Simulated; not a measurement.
**Molecular dynamics, with input and output: C2H4FInO (part 1 of 2)**

C2H4FInO, SMILES C=C[O][InH][F], computed with UKS BLYP/def2-SVP.

The geometry comes from this level: PBE0-D4/def2-TZVP. Figures and captions count atoms from 1; the log counts them from 0 in places.

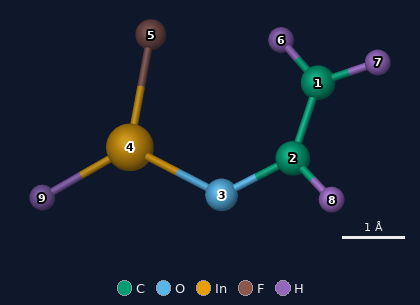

*The starting structure (ball-and-stick view, seen at a tilt; atoms are numbered from 1 in the order of the input). Sticks mark near contacts.*

Bond lengths as drawn: C–C 1.33 Å, C–H 1.08 to 1.09 Å, C–O 1.35 Å, F–In 1.95 Å, H–In 1.68 Å and In–O 1.98 Å.

The input
```yaml
crystal:
  periodic: [false, false, false]
  atoms:
    - {symbol: C, position_ang: [1.482387, -0.230582, -0.134829]}
    - {symbol: C, position_ang: [0.524756, -1.115100, 0.122713]}
    - {symbol: O, position_ang: [-0.797965, -0.899377, 0.241600]}
    - {symbol: In, position_ang: [-1.759545, 0.824941, 0.069104]}
    - {symbol: F, position_ang: [-0.575202, 2.322808, -0.314659]}
    - {symbol: H, position_ang: [1.278061, 0.824646, -0.284784]}
    - {symbol: H, position_ang: [2.507703, -0.568869, -0.198887]}
    - {symbol: H, position_ang: [0.766111, -2.168161, 0.268034]}
    - {symbol: H, position_ang: [-3.426317, 1.009704, 0.231697]}
basis:
  gaussian: {orbitals: def2-SVP}
magnetization: {spin_polarized: true, initial_magnetization: 0}
hamiltonian: {xc: {name: BLYP}}
md: {timestep: 2 fs, n_steps: 30, ensemble: nvt_langevin, temperature: 300, initial_velocities: maxwell_boltzmann, friction: 0.01, seed: 23}
```

Launched with:
```bash
dft run in.yaml --threads 4 --pin off --events-out ev --progress --plain --max-ram 10444MiB
```

Log
```
Functional definition: BLYP
  name "BLYP"
  cite "Becke, Phys. Rev. A 38, 3098 (1988) doi:10.1103/PhysRevA.38.3098"
  cite "Lee, Yang & Parr, Phys. Rev. B 37, 785 (1988) doi:10.1103/PhysRevB.37.785"
  parameter beta = 0.0042
  parameter a = 0.04918
  parameter b = 0.132
  parameter c = 0.2533
  parameter d = 0.349
  exchange = b88_x(beta = beta)
  correlation = lyp_c(a = a, b = b, c = c, d = d)
1155 factors; their error is unknown
mean field evaluation 1: about -12056.1379 eV, gradient 5.3e1 eV
mean field evaluation 2: about -11969.0286 eV, gradient 1.3e2 eV
mean field evaluation 4: about -12066.7562 eV, gradient 2.1e1 eV
mean field evaluation 8: about -12068.6638 eV, gradient 3.7e-1 eV
mean field evaluation 16: about -12068.6204 eV, gradient 4.1e-5 eV
mean field -12068.62042406 eV, -443.5136201796 hartree, gradient 4.1e-5 eV, S^2 0.000000; 0 other end points of the search recorded, 0 dependent functions left out
the calculation of the forces begins
reference -12068.62077553 eV, -443.5136330957 hartree; 27, 27 occupied and 75, 75 virtual orbitals, 1155 factors
md step     0: t =     0.00 fs  T =   266.7 K  F+E_penalty+E_count = -12068.62042406 eV  E_kin = 0.310224 eV  (32 SCF iters)
these checks for a lower state are left out or cut short: starts, cluster_reference, orbital_swaps, neighbouring_geometries, increment
1155 factors; their error is unknown
mean field -12068.55221027 eV, -443.5111133689 hartree, gradient 2.2e-5 eV, S^2 0.000000; 0 other end points of the search recorded, 0 dependent functions left out
the calculation of the forces begins
reference -12068.55256343 eV, -443.5111263473 hartree; 27, 27 occupied and 75, 75 virtual orbitals, 1155 factors
md step     1: t =     2.00 fs  T =   223.9 K  F+E_penalty+E_count = -12068.55221027 eV  E_kin = 0.260521 eV  (34 SCF iters)
[... from here on the SCF iterations and repeated set-up lines of each step are left out, up to the last step ...]
md step     2: t =     4.00 fs  T =   180.5 K  F+E_penalty+E_count = -12068.53230791 eV  E_kin = 0.209963 eV  (34 SCF iters)
md step     3: t =     6.00 fs  T =   151.8 K  F+E_penalty+E_count = -12068.45552167 eV  E_kin = 0.176598 eV  (35 SCF iters)
md step     4: t =     8.00 fs  T =   129.6 K  F+E_penalty+E_count = -12068.44619538 eV  E_kin = 0.150758 eV  (35 SCF iters)
md step     5: t =    10.00 fs  T =   227.5 K  F+E_penalty+E_count = -12068.57162866 eV  E_kin = 0.264655 eV  (35 SCF iters)
md step     6: t =    12.00 fs  T =   256.9 K  F+E_penalty+E_count = -12068.56648831 eV  E_kin = 0.298894 eV  (35 SCF iters)
md step     7: t =    14.00 fs  T =   280.3 K  F+E_penalty+E_count = -12068.60798808 eV  E_kin = 0.326134 eV  (34 SCF iters)
md step     8: t =    16.00 fs  T =   240.7 K  F+E_penalty+E_count = -12068.59287589 eV  E_kin = 0.279969 eV  (33 SCF iters)
md step     9: t =    18.00 fs  T =   216.7 K  F+E_penalty+E_count = -12068.53297669 eV  E_kin = 0.252066 eV  (35 SCF iters)
md step    10: t =    20.00 fs  T =   236.5 K  F+E_penalty+E_count = -12068.56699500 eV  E_kin = 0.275101 eV  (35 SCF iters)
md step    11: t =    22.00 fs  T =   212.4 K  F+E_penalty+E_count = -12068.51833770 eV  E_kin = 0.247149 eV  (36 SCF iters)
md step    12: t =    24.00 fs  T =   177.5 K  F+E_penalty+E_count = -12068.50603478 eV  E_kin = 0.206464 eV  (35 SCF iters)
md step    13: t =    26.00 fs  T =   143.3 K  F+E_penalty+E_count = -12068.48013792 eV  E_kin = 0.166657 eV  (35 SCF iters)
md step    14: t =    28.00 fs  T =   107.3 K  F+E_penalty+E_count = -12068.40303814 eV  E_kin = 0.124780 eV  (35 SCF iters)
md step    15: t =    30.00 fs  T =   147.6 K  F+E_penalty+E_count = -12068.48379810 eV  E_kin = 0.171698 eV  (35 SCF iters)
md step    16: t =    32.00 fs  T =   160.9 K  F+E_penalty+E_count = -12068.49126523 eV  E_kin = 0.187221 eV  (35 SCF iters)
md step    17: t =    34.00 fs  T =   126.6 K  F+E_penalty+E_count = -12068.45085115 eV  E_kin = 0.147229 eV  (35 SCF iters)
md step    18: t =    36.00 fs  T =   165.1 K  F+E_penalty+E_count = -12068.50458622 eV  E_kin = 0.192014 eV  (46 SCF iters)
md step    19: t =    38.00 fs  T =   126.8 K  F+E_penalty+E_count = -12068.42745713 eV  E_kin = 0.147557 eV  (35 SCF iters)
md step    20: t =    40.00 fs  T =   207.5 K  F+E_penalty+E_count = -12068.52445495 eV  E_kin = 0.241385 eV  (35 SCF iters)
md step    21: t =    42.00 fs  T =   221.4 K  F+E_penalty+E_count = -12068.55034654 eV  E_kin = 0.257603 eV  (35 SCF iters)
md step    22: t =    44.00 fs  T =   180.9 K  F+E_penalty+E_count = -12068.48335658 eV  E_kin = 0.210475 eV  (35 SCF iters)
md step    23: t =    46.00 fs  T =   260.2 K  F+E_penalty+E_count = -12068.58097776 eV  E_kin = 0.302724 eV  (36 SCF iters)
md step    24: t =    48.00 fs  T =   200.8 K  F+E_penalty+E_count = -12068.49991242 eV  E_kin = 0.233543 eV  (35 SCF iters)
md step    25: t =    50.00 fs  T =   258.6 K  F+E_penalty+E_count = -12068.58683438 eV  E_kin = 0.300887 eV  (35 SCF iters)
md step    26: t =    52.00 fs  T =   225.7 K  F+E_penalty+E_count = -12068.64043596 eV  E_kin = 0.262569 eV  (35 SCF iters)
md step    27: t =    54.00 fs  T =   164.9 K  F+E_penalty+E_count = -12068.55890534 eV  E_kin = 0.191868 eV  (33 SCF iters)
md step    28: t =    56.00 fs  T =   204.1 K  F+E_penalty+E_count = -12068.58791440 eV  E_kin = 0.237381 eV  (35 SCF iters)
md step    29: t =    58.00 fs  T =   151.1 K  F+E_penalty+E_count = -12068.49719584 eV  E_kin = 0.175774 eV  (35 SCF iters)
these checks for a lower state are left out or cut short: starts, cluster_reference, orbital_swaps, neighbouring_geometries, increment
1155 factors; their error is unknown
mean field -12068.52745333 eV, -443.5102035680 hartree, gradient 1.7e-5 eV, S^2 0.000000; 0 other end points of the search recorded, 0 dependent functions left out
the calculation of the forces begins
reference -12068.52780479 eV, -443.5102164841 hartree; 27, 27 occupied and 75, 75 virtual orbitals, 1155 factors
1155 factors; their error is unknown
mean field evaluation 256: about -11960.3589 eV, gradient 1.4e2 eV
mean field -12068.52745333 eV, -443.5102035680 hartree, gradient 1.7e-5 eV, S^2 0.000000; 1 other end points of the search recorded, 0 dependent functions left out
the calculation of the forces begins
reference -12068.52780479 eV, -443.5102164841 hartree; 27, 27 occupied and 75, 75 virtual orbitals, 1155 factors
md step    30: t =    60.00 fs  T =   183.5 K  F+E_penalty+E_count = -12068.52745333 eV  E_kin = 0.213433 eV  (34 SCF iters)
```

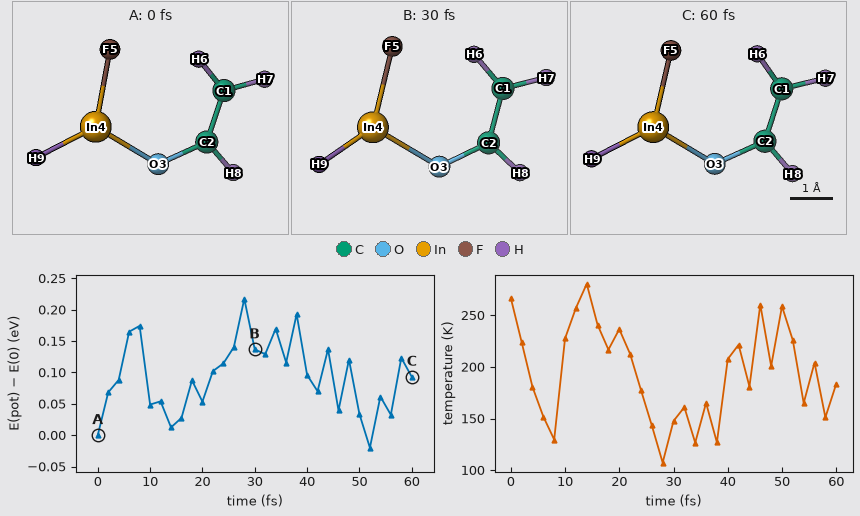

*Frames of the molecular dynamics (ball-and-stick, seen at a tilt) above the curves, on which the letters mark them.*

The trajectory kept here has 31 frames over 60 fs. The temperature starts at 267 K, ranges from 107 to 280 K and averages 187 K over the second half. The potential energy ends 0.093 eV above its first value. After an unweighted best fit of the last frame on the first, the root-mean-square displacement is 0.10 Å.

```
Total energy: -12068.52780479 eV, -443.5102164841 hartree
Atom 0 at     1.470234    -0.296000    -0.060242 Å, force     0.967065     1.163934     0.015019 eV/Å
Atom 1 at     0.473711    -1.139329     0.263683 Å, force    -0.169268     1.106186    -0.181852 eV/Å
Atom 2 at    -0.867023    -0.944568     0.254979 Å, force    -0.293296    -0.211474     0.055269 eV/Å
Atom 3 at    -1.769489     0.844922     0.120175 Å, force    -1.374289    -0.323155     0.075378 eV/Å
Atom 4 at    -0.465187     2.195419    -0.338368 Å, force     0.836637     1.075902    -0.268590 eV/Å
Atom 5 at     1.361514     0.812070    -0.284324 Å, force    -0.253060    -1.135320    -0.031809 eV/Å
Atom 6 at     2.526489    -0.636039     0.034944 Å, force    -0.447218    -0.045119    -0.012560 eV/Å
Atom 7 at     0.658152    -2.104104     0.665885 Å, force     0.629687    -1.639028     0.309902 eV/Å
Atom 8 at    -3.476476     1.061716     0.215644 Å, force     0.103742     0.008073     0.039244 eV/Å
Dipole moment:    -0.494687     0.007171     0.168685 e Å
```

Trajectory as extended XYZ (Å, eV, eV/Å), 31 frames, from step=0 to step=30
```
9
Properties=species:S:1:pos:R:3:forces:R:3 step=0 time_fs=0.0 energy=-12068.62042 temperature=266.7
C     1.4824   -0.2306   -0.1348    0.5675   0.4460  -0.1399
C     0.5248   -1.1151    0.1227   -0.1430  -0.3720   0.0782
O    -0.7980   -0.8994    0.2416   -0.3793  -0.8737   0.1883
In   -1.7595    0.8249    0.0691   -0.9065   0.2337   0.0666
F    -0.5752    2.3228   -0.3147    0.6407   0.7894  -0.2042
H     1.2781    0.8246   -0.2848   -0.1178   0.5340  -0.0741
H     2.5077   -0.5689   -0.1989    0.5944  -0.1632  -0.0424
H     0.7661   -2.1682    0.2680    0.1151  -0.6097   0.0871
H    -3.4263    1.0097    0.2317   -0.3711   0.0155   0.0406
9
Properties=species:S:1:pos:R:3:forces:R:3 step=1 time_fs=2.0 energy=-12068.55221 temperature=223.9
C     1.4929   -0.2212   -0.1365    0.1409  -1.9076   0.3106
C     0.5134   -1.1167    0.1381    1.8494  -1.0215  -0.2313
O    -0.7917   -0.9081    0.2335   -1.0951  -0.5970   0.2200
In   -1.7603    0.8266    0.0693   -1.0051   0.0750   0.1055
F    -0.5762    2.3186   -0.3134    0.6849   0.8429  -0.2257
H     1.2995    0.7821   -0.3647   -0.5395   2.0408  -0.2743
H     2.5331   -0.5334   -0.1958    0.3244  -0.2953   0.0215
H     0.7636   -2.2224    0.2669   -0.1237   0.8750   0.0424
H    -3.4363    1.0091    0.2465   -0.2362  -0.0123   0.0312
9
Properties=species:S:1:pos:R:3:forces:R:3 step=2 time_fs=4.0 energy=-12068.53231 temperature=180.5
C     1.5036   -0.2185   -0.1353   -0.2064  -0.6640  -0.1089
C     0.5067   -1.1207    0.1532    3.0928  -0.9353  -0.5333
O    -0.7872   -0.9167    0.2279   -1.6305  -0.3852   0.2325
In   -1.7616    0.8283    0.0698   -1.1812  -0.0350   0.1455
F    -0.5745    2.3154   -0.3139    0.6770   0.8746  -0.2363
H     1.2955    0.8173   -0.4501   -0.1950   0.0455   0.2978
H     2.5722   -0.5124   -0.1920   -0.4112  -0.1843   0.0952
H     0.7634   -2.2468    0.2708   -0.1845   1.3340   0.1045
H    -3.4586    1.0114    0.2646    0.0389  -0.0504   0.0030
9
Properties=species:S:1:pos:R:3:forces:R:3 step=3 time_fs=6.0 energy=-12068.45552 temperature=151.8
C     1.5142   -0.2169   -0.1324   -0.6681   0.4851  -0.6267
C     0.5091   -1.1276    0.1667    3.2767   0.1717  -0.8108
O    -0.7864   -0.9253    0.2243   -1.6979  -0.2341   0.2110
In   -1.7636    0.8297    0.0706   -1.2226  -0.1101   0.1649
F    -0.5700    2.3137   -0.3168    0.6169   0.8450  -0.2301
H     1.2790    0.8611   -0.5214    0.1921  -1.6038   0.9478
H     2.5987   -0.4998   -0.1837   -0.7802  -0.0914   0.1167
H     0.7551   -2.2250    0.2792    0.0394   0.6117   0.2495
H    -3.4775    1.0155    0.2801    0.2436  -0.0741  -0.0224
9
Properties=species:S:1:pos:R:3:forces:R:3 step=4 time_fs=8.0 energy=-12068.44620 temperature=129.6
C     1.5224   -0.2146   -0.1290   -1.3617   0.5575  -0.7037
C     0.5210   -1.1343    0.1763    2.4462   2.0113  -1.0185
O    -0.7895   -0.9333    0.2207   -1.2565  -0.1529   0.1559
In   -1.7662    0.8315    0.0710   -1.1737  -0.1696   0.1805
F    -0.5641    2.3133   -0.3211    0.5433   0.7659  -0.2145
H     1.2682    0.8552   -0.5531    0.2853  -1.7295   1.0905
H     2.5944   -0.4865   -0.1725   -0.3240  -0.1932   0.0994
H     0.7437   -2.1807    0.2993    0.4691  -1.0071   0.4569
H    -3.4905    1.0186    0.2970    0.3719  -0.0824  -0.0466
9
Properties=species:S:1:pos:R:3:forces:R:3 step=5 time_fs=10.0 energy=-12068.57163 temperature=227.5
C     1.5243   -0.2117   -0.1270   -1.5341  -0.5431  -0.2165
C     0.5396   -1.1335    0.1817    1.3108   2.0359  -0.8803
O    -0.7946   -0.9424    0.2162   -0.5263  -0.1016   0.0906
In   -1.7692    0.8337    0.0708   -1.0596  -0.2137   0.1976
F    -0.5568    2.3151   -0.3246    0.4561   0.6311  -0.1872
H     1.2678    0.7912   -0.5357   -0.0350  -0.2019   0.5036
H     2.5758   -0.4761   -0.1639    0.4165  -0.3664   0.0942
H     0.7514   -2.1720    0.3385    0.5309  -1.1624   0.4706
H    -3.4984    1.0189    0.3187    0.4407  -0.0779  -0.0727
9
Properties=species:S:1:pos:R:3:forces:R:3 step=6 time_fs=12.0 energy=-12068.56649 temperature=256.9
C     1.5206   -0.2111   -0.1271   -0.1110  -2.6739   0.6571
C     0.5617   -1.1250    0.1852    0.1413  -0.2182  -0.2190
O    -0.8005   -0.9534    0.2119    0.2803  -0.0245   0.0310
In   -1.7729    0.8358    0.0710   -0.7337  -0.2509   0.1804
F    -0.5477    2.3183   -0.3269    0.3421   0.4524  -0.1467
H     1.2694    0.7218   -0.4939   -0.7349   2.5944  -0.6432
H     2.5769   -0.4680   -0.1531    0.3309  -0.3342   0.1161
H     0.7810   -2.2041    0.3999    0.1732   0.5044   0.0967
H    -3.4875    1.0163    0.3387    0.3117  -0.0495  -0.0725
9
Properties=species:S:1:pos:R:3:forces:R:3 step=7 time_fs=14.0 energy=-12068.60799 temperature=280.3
C     1.5168   -0.2185   -0.1260    0.9077  -0.6441  -0.0657
C     0.5831   -1.1174    0.1886   -1.2201  -2.0268   0.5319
O    -0.8047   -0.9655    0.2071    0.8840   0.0924  -0.0003
In   -1.7769    0.8376    0.0718   -0.2140  -0.3292   0.1256
F    -0.5379    2.3218   -0.3290    0.2121   0.2928  -0.1059
H     1.2461    0.7503   -0.4744   -0.3297   1.3239  -0.2505
H     2.5902   -0.4691   -0.1348   -0.1520  -0.1366   0.1019
H     0.8186   -2.2177    0.4734   -0.0999   1.4331  -0.2980
H    -3.4620    1.0155    0.3544    0.0120  -0.0054  -0.0390
9
Properties=species:S:1:pos:R:3:forces:R:3 step=8 time_fs=16.0 energy=-12068.59288 temperature=240.7
C     1.5153   -0.2283   -0.1258    0.9914   2.4079  -0.9641
C     0.5976   -1.1174    0.1919   -2.2374  -2.1539   0.8379
O    -0.8061   -0.9803    0.2034    1.1098   0.2613  -0.0063
In   -1.7807    0.8395    0.0732    0.3066  -0.4476   0.0651
F    -0.5278    2.3256   -0.3302    0.0739   0.1555  -0.0653
H     1.2151    0.8285   -0.4606    0.4188  -1.1815   0.4337
H     2.5937   -0.4771   -0.1126   -0.2782   0.0080   0.0569
H     0.8507   -2.1773    0.5314   -0.1287   0.9168  -0.3552
H    -3.4416    1.0120    0.3692   -0.2563   0.0335  -0.0027
9
Properties=species:S:1:pos:R:3:forces:R:3 step=9 time_fs=18.0 energy=-12068.53298 temperature=216.7
C     1.5159   -0.2319   -0.1285    0.4103   3.1141  -0.9699
C     0.6033   -1.1233    0.1974   -2.5926  -0.3143   0.3407
O    -0.8038   -0.9947    0.2011    1.0388   0.4131   0.0052
In   -1.7840    0.8413    0.0750    0.6860  -0.5099   0.0247
F    -0.5152    2.3294   -0.3302   -0.0829  -0.0063  -0.0183
H     1.1978    0.8580   -0.4319    0.6536  -1.7801   0.4159
H     2.5826   -0.4802   -0.0888    0.0899   0.0107   0.0265
H     0.8766   -2.0987    0.5679    0.1617  -0.9774   0.1670
H    -3.4330    1.0082    0.3927   -0.3649   0.0502   0.0081
9
Properties=species:S:1:pos:R:3:forces:R:3 step=10 time_fs=20.0 energy=-12068.56699 temperature=236.5
C     1.5157   -0.2263   -0.1340    0.0747   1.4391  -0.3112
C     0.6003   -1.1289    0.2050   -2.0238   0.9543  -0.1390
O    -0.7985   -1.0067    0.1986    0.8112   0.4812   0.0427
In   -1.7871    0.8428    0.0770    0.8754  -0.4591   0.0184
F    -0.5011    2.3339   -0.3286   -0.2530  -0.2074   0.0327
H     1.1998    0.8163   -0.3941    0.3800  -0.5046  -0.0782
H     2.5757   -0.4829   -0.0633    0.2040   0.0477  -0.0024
H     0.9108   -2.0581    0.6047    0.2258  -1.7903   0.4542
H    -3.4345    1.0148    0.4295   -0.2943   0.0391  -0.0171
```

The run behind this (9 atoms in its input) took 36 s of wall time on 4 threads of Intel Xeon Platinum 8488C. The host was shared with other jobs. The program was a development build.
